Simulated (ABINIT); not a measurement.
**Excitons of TiO2 (Rutile): kernels and approximations**

How far does the k mesh set the exciton binding of TiO2 (Rutile)?

Main program and level: ABINIT 10.8.3; LDA and many-body steps on it, plane waves.

### 1. The structure

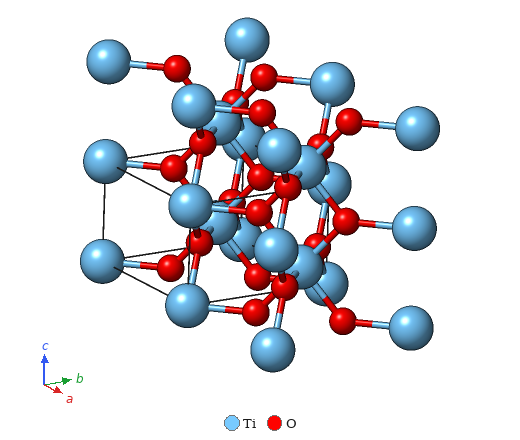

Start, viewed slightly off an axis; titanium blue, oxygen red. 2×1×2 cells are drawn. Some periodic images of atoms are drawn too.

The cell and positions come from the Crystallography Open Database and are kept as given unless a step says otherwise.

### 2. Empty states on the mesh, 4×4×4 mesh, 106 bands

This step: ABINIT 10.8.3; DFT, LDA, plane waves, norm-conserving pseudopotentials.

The sums over transitions need many empty states on a uniform mesh; this step solves for them.

Contents of run.abi:

```
acell 3*1.0 Angstrom
rprim 
  4.592200000000 0.000000000000 0.000000000000
  0.000000000000 4.592200000000 0.000000000000
  0.000000000000 0.000000000000 2.957400000000
ntypat 2
znucl 22 8
natom 6
typat 1 1 2 2 2 2
xred 
  0.000000000000 0.000000000000 0.000000000000
  0.500000000000 0.500000000000 0.500000000000
  0.304960000000 0.304960000000 0.000000000000
  0.195040000000 0.804960000000 0.500000000000
  0.695040000000 0.695040000000 0.000000000000
  0.804960000000 0.195040000000 0.500000000000
pp_dirpath "pseudos"
pseudos "Ti.upf, O.upf"
ecut 38
ngkpt 4 4 4
nshiftk 1
shiftk 0 0 0
kptopt 1
chksymbreak 0
iscf -2
irdden 1
istwfk *1
nband 106
nbdbuf 8
tolwfr 1e-09
nstep 60
prtvol 0
indata_prefix "in"
outdata_prefix "out"
tmpdata_prefix "tmp"
```

Run with:

```bash
> OMP_NUM_THREADS=1 mpirun -n 4 abinit run.abi > log
```

Numbers of over 12 decimals in the logs are rounded to 6 here.

What it wrote:

```text
.Version 10.8.3 of ABINIT. v10.8.2 released Aug 2026.

 Symmetries : space group P4_2/m n m (#136); Bravais tP (primitive tetrag.)
[... echo of the input left out ...]
== DATASET  1 ==================================================================
-   mpi_nproc: 4, omp_nthreads: 1 (-1 if OMP is not activated)

--- !DatasetInfo
iteration_state: {dtset: 1, }
dimensions: {natom: 6, nkpt: 18, mband: 106, nsppol: 1, nspinor: 1, nspden: 1, mpw: 4748, }
cutoff_energies: {ecut:  38.0, pawecutdg:  -1.0, }
[...]
2.07373    2.10371    2.10371    2.13330    2.13330    2.15254    2.17799    2.19696
   2.23614    2.23614    2.25103    2.26148    2.31378    2.34965    2.34965    2.38730
   2.38732    2.41831
 prteigrs : prtvol=0 or 1, do not print more k-points.

== END DATASET(S) ==============================================================
================================================================================

 -outvars: echo values of variables after computation  --------
            nband         106
             nkpt          18
          spgroup         136
 [... the other variables as echoed above ...]

 Calculation completed.
```

It took 72 s on 4 MPI ranks of Arm Neoverse V1, shared host; peak memory 0.42 GiB.

This step gave:

- gap: 1.836 eV
- k of the valence top: 0, 0, 0
- k of the conduction bottom: 0, 0, 0
- least direct gap: 1.836 eV
- k points computed: 18
- lowest point of the top converged band, above the valence top: 52.7384 eV

On this mesh the gap is 1.836 eV.

The density comes from a self-consistent run that is not shown.

### 3. Screening, 4×4×4 mesh, 98 bands, screening to 130.6 eV

The RPA dielectric matrix is built and inverted for each q.

This step: RPA screening on LDA, plane waves, norm-conserving pseudopotentials.

Edit run.abi of step 2 so:

```diff
@@ -24,10 +24,11 @@
 chksymbreak 0
-iscf -2
-irdden 1
 istwfk *1
-nband 106
-nbdbuf 8
-tolwfr 1e-09
-nstep 60
-prtvol 0
+occopt 1
+irdwfk 1
+optdriver 3
+nband 98
+ecuteps 4.8
+inclvkb 2
+awtr 1
+symchi 1
 indata_prefix "in"
```

What it wrote:

```text
.Version 10.8.3 of ABINIT. v10.8.2 released Aug 2026.

 Symmetries : space group P4_2/m n m (#136); Bravais tP (primitive tetrag.)
[... echo of the input left out ...]
== DATASET  1 ==================================================================
-   mpi_nproc: 4, omp_nthreads: 1 (-1 if OMP is not activated)

--- !DatasetInfo
iteration_state: {dtset: 1, }
dimensions: {natom: 6, nkpt: 18, mband: 98, nsppol: 1, nspinor: 1, nspden: 1, mpw: 4748, }
cutoff_energies: {ecut:  38.0, pawecutdg:  -1.0, }
[...]
--------------------------------------------------------------------------------
[... chi0 elements left out ...]
 For q-point:  0.000010 0.000020 0.000030
  dielectric constant =   8.9259
  dielectric constant without local fields =   9.3310

  Average fulfillment of the sum rule on Im[epsilon] for q-point    1 :     51.52  [%]
[... wings left out ...]
  q-point number  2        q = ( 0.250000, 0.000000, 0.000000) [r.l.u.]
--------------------------------------------------------------------------------
[... chi0 elements left out ...]
  Average fulfillment of the sum rule on Im[epsilon] for q-point    2 :     65.44  [%]

 [... 16 further q-points ...]
```

The job ended after 3 min (4 MPI ranks; peak memory 2.1 GiB; 12 min of CPU time).

Numbers from this step:

| Property | Result |
| --- | --- |
| ε∞ with local fields, on this mesh, along the program's q direction | 8.926 |
| the same without local fields | 9.331 |
| plasma frequency | 32.58 eV |
| plane waves in the screening matrix | 201 |

Local fields lower ε∞ by 4 %. On a Γ-centred mesh this coarse the value itself is usually too large, while a short band sum pulls it down.

### 4. Self-energy, 4×4×4 mesh, 98 bands, screening to 130.6 eV

The self-energy is evaluated for the states that the input lists, and the levels follow from it, in one-shot runs by the linearised quasiparticle equation.

This step: G0W0 on LDA, plane waves, norm-conserving pseudopotentials.

Edit run.abi of step 3 so:

```diff
@@ -27,8 +27,15 @@
 irdwfk 1
-optdriver 3
+optdriver 4
 nband 98
+gwcalctyp 0
+ecutsigx 38
+symsigma 1
+nkptgw 1
+kptgw 
+  0.0000000000 0.0000000000 0.0000000000
+bdgw 
+  22 26
 ecuteps 4.8
-inclvkb 2
-awtr 1
-symchi 1
+irdscr 1
+ppmodel 1
 indata_prefix "in"
```

What it wrote:

```text
.Version 10.8.3 of ABINIT. v10.8.2 released Aug 2026.

 Symmetries : space group P4_2/m n m (#136); Bravais tP (primitive tetrag.)
[... echo of the input left out ...]
== DATASET  1 ==================================================================
-   mpi_nproc: 4, omp_nthreads: 1 (-1 if OMP is not activated)

--- !DatasetInfo
iteration_state: {dtset: 1, }
dimensions: {natom: 6, nkpt: 18, mband: 98, nsppol: 1, nspinor: 1, nspden: 1, mpw: 4748, }
cutoff_energies: {ecut:  38.0, pawecutdg:  -1.0, }
[...]
24   5.252 -20.169 -24.942   5.045   0.764  -0.310 -19.961   0.208   5.459
       25   7.087 -20.077 -12.040  -5.717   0.780  -0.281 -18.266   1.810   8.898
       26   7.371 -19.692 -12.025  -5.451   0.782  -0.279 -17.960   1.732   9.103

== END DATASET(S) ==============================================================
================================================================================

 -outvars: echo values of variables after computation  --------
           etotal      0.0000000000E+00
            nband          98
             nkpt          18
          spgroup         136
 [... the other variables as echoed above ...]

 Calculation completed.
```

Elapsed: 8.4 s, on 4 MPI ranks; peak memory 1.2 GiB.

Numbers from this step:

- G0W0 gap on the points computed: 3.439 eV
- starting gap on the mesh: 1.836 eV
- k of the valence top: 0, 0, 0
- k of the conduction bottom: 0, 0, 0
- least direct G0W0 gap on the computed points: 3.439 eV

The gap on the mesh goes from 1.84 eV to 3.44 eV, a correction of +1.60 eV.

The gap opens by 1.603 eV; the next steps shift the empty bands rigidly by 1.603 eV.

### 5. Excitons

Light makes an electron and a hole together. The Bethe-Salpeter equation adds their screened attraction and their exchange, in a window of bands around the gap.

This step: Bethe-Salpeter equation on LDA with a scissors shift, plane waves, norm-conserving pseudopotentials.

Edit run.abi of step 4 so:

```diff
@@ -27,15 +27,17 @@
 irdwfk 1
-optdriver 4
-nband 98
-gwcalctyp 0
-ecutsigx 38
-symsigma 1
-nkptgw 1
-kptgw 
-  0.0000000000 0.0000000000 0.0000000000
-bdgw 
-  22 26
-ecuteps 4.8
+optdriver 99
+bs_calctype 1
+mbpt_sciss 1.603 eV
+bs_loband 19
+nband 30
+bs_exchange_term 1
+bs_coulomb_term 11
+bs_coupling 0
+bs_algorithm 1
+bs_freq_mesh 0 6 0.05 eV
+zcut 0.1 eV
+ecuteps 3
+ecutwfn 19
+inclvkb 2
 irdscr 1
-ppmodel 1
 indata_prefix "in"
```

What it wrote:

```text
.Version 10.8.3 of ABINIT. v10.8.2 released Aug 2026.

 Symmetries : space group P4_2/m n m (#136); Bravais tP (primitive tetrag.)
[... echo of the input left out ...]
== DATASET  1 ==================================================================
-   mpi_nproc: 4, omp_nthreads: 1 (-1 if OMP is not activated)

--- !DatasetInfo
iteration_state: {dtset: 1, }
dimensions: {natom: 6, nkpt: 18, mband: 30, nsppol: 1, nspinor: 1, nspden: 1, mpw: 1680, }
cutoff_energies: {ecut:  19.0, pawecutdg:  -1.0, }
electrons: {nelect:   4.80000000E+01, charge:   0.00000000E+00, occopt:   1.00000000E+00, tsmear:   1.00000000E-02, }

 Exciton: Calculation of dielectric properties by solving the Bethe-Salpeter equation
 in frequency domain and reciprocal space on a transitions basis set.
 Based on a program developed by L. Reining, V. Olevano, F. Sottile,
 S. Albrecht, and G. Onida. Incorporated in ABINIT by M. Giantomassi.

.Using double precision arithmetic ; gwpc =  8

[... cell and pseudopotentials left out ...]
--------------------------------------------------------------------------------

 ==== K-mesh for the wavefunctions ====
 Number of points in the irreducible wedge :    18
[... list of points left out ...]
 Together with 16 symmetry operations and time-reversal symmetry
 yields    64 points in the full Brillouin Zone.

 ==== Q-mesh for the screening function ====
 Number of points in the irreducible wedge :    18
[... list of points left out ...]
 Together with 16 symmetry operations and time-reversal symmetry
 yields    64 points in the full Brillouin Zone.

 vcoul_init : cutoff-mode = AUXILIARY_FUNCTION
 q-points for optical limit:   1
     1)      0.000010    0.000020    0.000030
 setmesh: FFT mesh size selected  =    30x   30x   20
          total number of points  =        18000

 ==== Fundamental parameters for the solution of the Bethe-Salpeter equation: ====
 Algorithm: Direct diagonalization.
 Dimension of the v, W matrices,  npweps  = 105
 Cutoff for the wavefunctions,    npwwfn  = 1651
 Number of k-points in the IBZ,   nkibz   = 18
 Highest empty band included,     nband   = 30
 === Spin UP ===
 Number of resonant transitions          2304
 Lowest occupied state                   19
 Highest occupied state                  24
 Lowest unoccupied state                 25
 Highest unoccupied state                30
 Minimum frequency [eV]           Emin    =   0.00
 Maximum frequency [eV]           Emax    =   6.00
 Frequency step [eV]              dE      =   0.05
 Lorentzian broadening [eV]       eta     =   0.10
 RPA L0 with KS energies and KS wavefunctions
 Scissors operator energy [eV] =          1.60
 Local fields effects (v term) included
 Excitonic effects (W term) included
 Full W_GG' included
 W is read from an external SCR file
 Resonant-only calculation (Hermitian case)

 Calculating epsilon_Macro(q-->0,w), along the following directions:
 q = (  1.381147  0.000000  0.000000) [r.l.u.]
 q = (  0.000000  1.381147  0.000000) [r.l.u.]
 q = (  0.000000  0.000000  0.889465) [r.l.u.]
 q = (  1.381147  0.000000  0.000000) [r.l.u.]
 q = (  0.000000  1.381147  0.000000) [r.l.u.]
 q = (  0.000000  0.000000  0.889465) [r.l.u.]
 Number of electrons calculated from density =   47.9578; Expected =   48.0000
 average of density, n =  0.113949
 r_s =    1.2796
 omega_plasma =   32.5620 [eV]

. Writing resonant excitonic Hamiltonian on file out_BSR; file size=   0.04 [Gb].
 Direct diagonalization of the resonant excitonic Hamiltonian, Matrix size= 2304
. Using LAPACK sequential version.
 Excitonic eigenvalues in eV up to n=   32
   3.14233   3.42076   3.56018   3.58776   3.58802   3.66023   3.66625   3.66684
   3.69373   3.74410   3.74432   3.75207   3.75851   3.78491   3.78535   3.85317
   3.87321   3.88247   3.89932   3.89949   3.93729   4.00776   4.00818   4.01613
   4.01687   4.02005   4.02014   4.06365   4.06803   4.06868   4.09096   4.09583

 First excitonic eigenvalue=    3.14 [eV]
 Last  excitonic eigenvalue=    9.07 [eV]

 GW  direct gap       3.44  0.00 [eV]
 EXC direct gap       3.14  0.00 [eV]
 EXC binding energy   0.30  0.00 [eV]

 Excitonic eigenvalues up to the GW energy gap [eV]
  1 (  3.14  0.00)
  2 (  3.42  0.00)

 Macroscopic dielectric function:
 omega [eV] <KS_RPA_nlf>  <GW_RPA_nlf>  <BSE>
   0.0000   5.6593   0.0000   4.2251   0.0000   4.5829   0.0000
   0.0500   5.6602   0.0039   4.2254   0.0012   4.5833   0.0017
   0.1000   5.6631   0.0078   4.2263   0.0024   4.5845   0.0033
   0.1500   5.6680   0.0117   4.2278   0.0036   4.5866   0.0050
   0.2000   5.6748   0.0156   4.2299   0.0048   4.5895   0.0067
   0.2500   5.6835   0.0196   4.2326   0.0060   4.5933   0.0084
   0.3000   5.6943   0.0237   4.2359   0.0072   4.5979   0.0101
   0.3500   5.7071   0.0278   4.2398   0.0084   4.6033   0.0118
   0.4000   5.7220   0.0320   4.2443   0.0097   4.6096   0.0135
   0.4500   5.7390   0.0363   4.2494   0.0109   4.6168   0.0153

 Writing KS-RPA macroscopic dielectric function without local fields to file: out_RPA_NLF_MDF
 Writing GW-RPA macroscopic dielectric function without local fields to file: out_GW_NLF_MDF
 Writing EXC Macroscopic dielectric function to file: out_EXC_MDF

== END DATASET(S) ==============================================================
================================================================================

 -outvars: echo values of variables after computation  --------
           etotal      0.0000000000E+00
            nband          30
             nkpt          18
          spgroup         136
 [... the other variables as echoed above ...]

 Calculation completed.
```

Run time: 2.9 min. Hardware: 4 MPI ranks; peak memory 0.6 GiB; 11 min of CPU time.

Numbers from this step:

```
direct gap of the transition levels                            : 3.439 eV
transitions in the window                                      : 2304
first strong exciton (over a fiftieth of the strongest listed) : 3.588 eV
lowest state                                                   : 3.142 eV
binding of the lowest state below the direct gap               : 0.2967 eV
Coulomb term of one mesh cell                                  : 0.2888 eV
```

The binding is 1.0 times the screened Coulomb term of one mesh cell (0.29 eV), so it is not shown settled.

The lowest state lies at 3.142 eV, 0.297 eV under the direct gap.

Lines within 3 meV are set at the lowest of them, and the highest group, which the list may cut short, is left out; lines within 3 meV are set at the lowest of them, and the highest group, which the list may cut short, is left out. Lines of the exciton spectrum (strongest = 100):

| position (eV) | lines merged | oscillator strength, relative |
| --- | --- | --- |
| 3.142 | 1 | 0.0 |
| 3.421 | 1 | 0.0 |
| 3.560 | 1 | 0.2 |
| 3.588 | 2 | 100 |
| 3.660 | 1 | 0.1 |
| 3.666 | 2 | 7.8 |
| 3.694 | 1 | 0.1 |
| 3.744 | 2 | 32 |
| 3.752 | 1 | 0.0 |
| 3.759 | 1 | 0.0 |

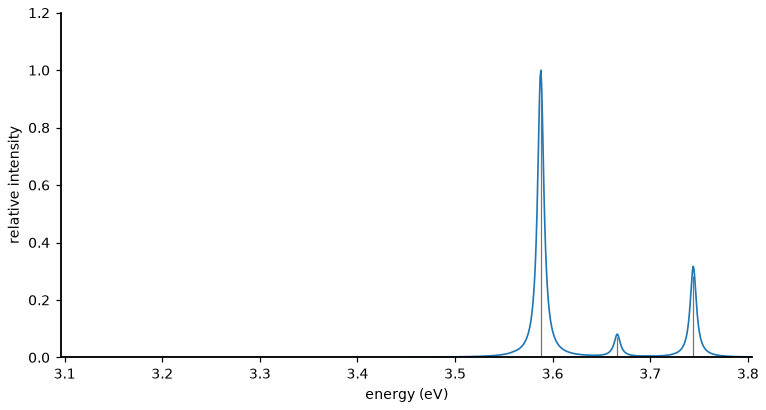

The exciton spectrum, broadened with Lorentzians of width 0.0077 eV; bars mark the lines.

The ε₂ has structure finer than the step of the table below, so its rows give means over 0.5 eV, whole bins alone (the curve runs from 0 to 5.95 eV). Peaks (eV: height): BSE 4.20: 17.8; no electron-hole interaction 4.55: 14.4, 5.30: 11.5, 5.90: 11.0; Kohn-Sham, no shift 2.95: 14.3, 3.70: 11.5, 4.30: 10.9.

Mean over the three Cartesian directions of q; broadening 0.1 eV; transition window only. Limits: finite bands, cutoff and mesh; coarse k mesh; exciton not shown settled in the k mesh. ε₂ against photon energy; means over each step:

| photon energy (eV) | BSE | no electron-hole interaction | Kohn-Sham, no shift |
| --- | --- | --- | --- |
| 0.5 | 0.0171 | 0.0123 | 0.0413 |
| 1.0 | 0.0372 | 0.0261 | 0.0975 |
| 1.5 | 0.0643 | 0.0437 | 0.205 |
| 2.0 | 0.107 | 0.0691 | 0.651 |
| 2.5 | 0.190 | 0.111 | 3.69 |
| 3.0 | 0.415 | 0.196 | 10.9 |
| 3.5 | 2.12 | 0.474 | 9.15 |
| 4.0 | 11.8 | 2.60 | 9.10 |
| 4.5 | 10.3 | 10.5 | 9.26 |
| 5.0 | 8.45 | 8.59 | 5.00 |
| 5.5 | 8.41 | 9.39 | 2.49 |

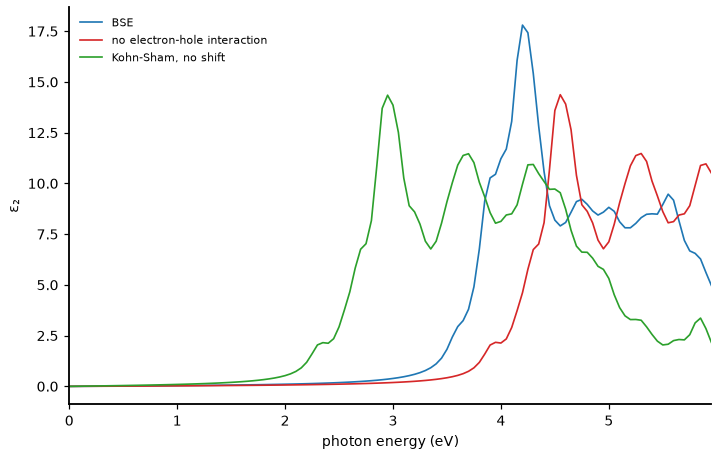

ε₂ against photon energy.

### 6. Model screening

Edit run.abi of step 5 so:

```diff
@@ -30,6 +30,6 @@
 mbpt_sciss 1.603 eV
-bs_loband 19
-nband 30
+bs_loband 23
+nband 25
 bs_exchange_term 1
-bs_coulomb_term 11
+bs_coulomb_term 21
 bs_coupling 0
@@ -41,3 +41,4 @@
 inclvkb 2
-irdscr 1
+mdf_epsinf 8.93
+irdden 1
 indata_prefix "in"
```

What it wrote:

```text
.Version 10.8.3 of ABINIT. v10.8.2 released Aug 2026.

 Symmetries : space group P4_2/m n m (#136); Bravais tP (primitive tetrag.)
[... echo of the input left out ...]
== DATASET  1 ==================================================================
-   mpi_nproc: 4, omp_nthreads: 1 (-1 if OMP is not activated)

--- !DatasetInfo
iteration_state: {dtset: 1, }
dimensions: {natom: 6, nkpt: 18, mband: 25, nsppol: 1, nspinor: 1, nspden: 1, mpw: 1680, }
cutoff_energies: {ecut:  19.0, pawecutdg:  -1.0, }
electrons: {nelect:   4.80000000E+01, charge:   0.00000000E+00, occopt:   1.00000000E+00, tsmear:   1.00000000E-02, }

 Exciton: Calculation of dielectric properties by solving the Bethe-Salpeter equation
 in frequency domain and reciprocal space on a transitions basis set.
 Based on a program developed by L. Reining, V. Olevano, F. Sottile,
 S. Albrecht, and G. Onida. Incorporated in ABINIT by M. Giantomassi.

.Using double precision arithmetic ; gwpc =  8

[... cell and pseudopotentials left out ...]
--------------------------------------------------------------------------------

 ==== K-mesh for the wavefunctions ====
 Number of points in the irreducible wedge :    18
[... list of points left out ...]
 Together with 16 symmetry operations and time-reversal symmetry
 yields    64 points in the full Brillouin Zone.

 ==== Q-mesh for the screening function ====
 Number of points in the irreducible wedge :    18
[... list of points left out ...]
 Together with 16 symmetry operations and time-reversal symmetry
 yields    64 points in the full Brillouin Zone.

 vcoul_init : cutoff-mode = AUXILIARY_FUNCTION
 q-points for optical limit:   1
     1)      0.000010    0.000020    0.000030
 setmesh: FFT mesh size selected  =    30x   30x   20
[...]
q = (  0.000000  0.000000  0.889465) [r.l.u.]
 Number of electrons calculated from density =   47.9578; Expected =   48.0000
 average of density, n =  0.113949
 r_s =    1.2796
 omega_plasma =   32.5620 [eV]

. Writing resonant excitonic Hamiltonian on file out_BSR; file size=   0.00 [Gb].
 Direct diagonalization of the resonant excitonic Hamiltonian, Matrix size= 128
. Using LAPACK sequential version.
 Excitonic eigenvalues in eV up to n=   32
   3.17135   3.61212   3.62875   3.65451   3.66815   3.67520   3.74690   3.74749
   3.74795   3.75198   3.93325   3.94474   4.03550   4.03679   4.03820   4.03840
   4.06500   4.06628   4.08539   4.09213   4.23611   4.24685   4.24893   4.25303
   4.25339   4.25370   4.25803   4.25898   4.26147   4.26234   4.26462   4.26861

 First excitonic eigenvalue=    3.17 [eV]
 Last  excitonic eigenvalue=    5.78 [eV]

 GW  direct gap       3.44  0.00 [eV]
 EXC direct gap       3.17  0.00 [eV]
 EXC binding energy   0.27  0.00 [eV]

 Excitonic eigenvalues up to the GW energy gap [eV]
  1 (  3.17  0.00)

 Macroscopic dielectric function:
 omega [eV] <KS_RPA_nlf>  <GW_RPA_nlf>  <BSE>
   0.0000   2.1769   0.0000   1.7652   0.0000   1.8233   0.0000
   0.0500   2.1773   0.0014   1.7652   0.0004   1.8234   0.0005
   0.1000   2.1783   0.0027   1.7655   0.0007   1.8237   0.0009
[...]
0.4000   2.1991   0.0114   1.7710   0.0030   1.8306   0.0037
   0.4500   2.2051   0.0129   1.7726   0.0034   1.8326   0.0042

 Writing KS-RPA macroscopic dielectric function without local fields to file: out_RPA_NLF_MDF
 Writing GW-RPA macroscopic dielectric function without local fields to file: out_GW_NLF_MDF
 Writing EXC Macroscopic dielectric function to file: out_EXC_MDF

== END DATASET(S) ==============================================================
================================================================================

 -outvars: echo values of variables after computation  --------
           etotal      0.0000000000E+00
            nband          25
             nkpt          18
          spgroup         136
 [... the other variables as echoed above ...]

 Calculation completed.
```

It took 5.5 s on 4 MPI ranks; peak memory 0.5 GiB; 22 s of CPU time.

This step gave:

```yaml
direct_gap_of_the_transition_levels: 3.439 eV
transitions_in_the_window: 128
first_strong_exciton_over_a_fiftieth_of_the_strongest_listed: 3.629 eV
lowest_state: 3.171 eV
binding_of_the_lowest_state_below_the_direct_gap: 0.2677 eV
coulomb_term_of_one_mesh_cell: 0.2888 eV
```

The binding is 0.93 times the screened Coulomb term of one mesh cell (0.29 eV), so it is not shown settled.

The lowest state lies at 3.171 eV, 0.268 eV under the direct gap.

(Continued in part 2 of 3.)

[Paths, hosts, dates, memory and timing lines, banners, echoed tables and standing remarks are left out of the program output.]

[Logs are printed without paths, hosts, clocks, repeated set-up lines and the standing remarks that a program may print on its own settings, such as how far it seeks lower states.]

[Runs of the session that timed out or met a known fault of the program may be left out.]

[Hosts, paths, dates, database ids (printed as entryN), source tags and the programs' standing remarks are cut or masked in the printed files.]

[G0W0 gaps are taken among the corrected bands and points alone; a level outside them can change the order at an edge.]

[Where the unnamed code stands beside ABINIT at settings called matched, ABINIT's density can come from a denser mesh and the files from another edition; pairs whose starting gaps differed by over 0.03 eV were left out, so agreement reads better than it is.]
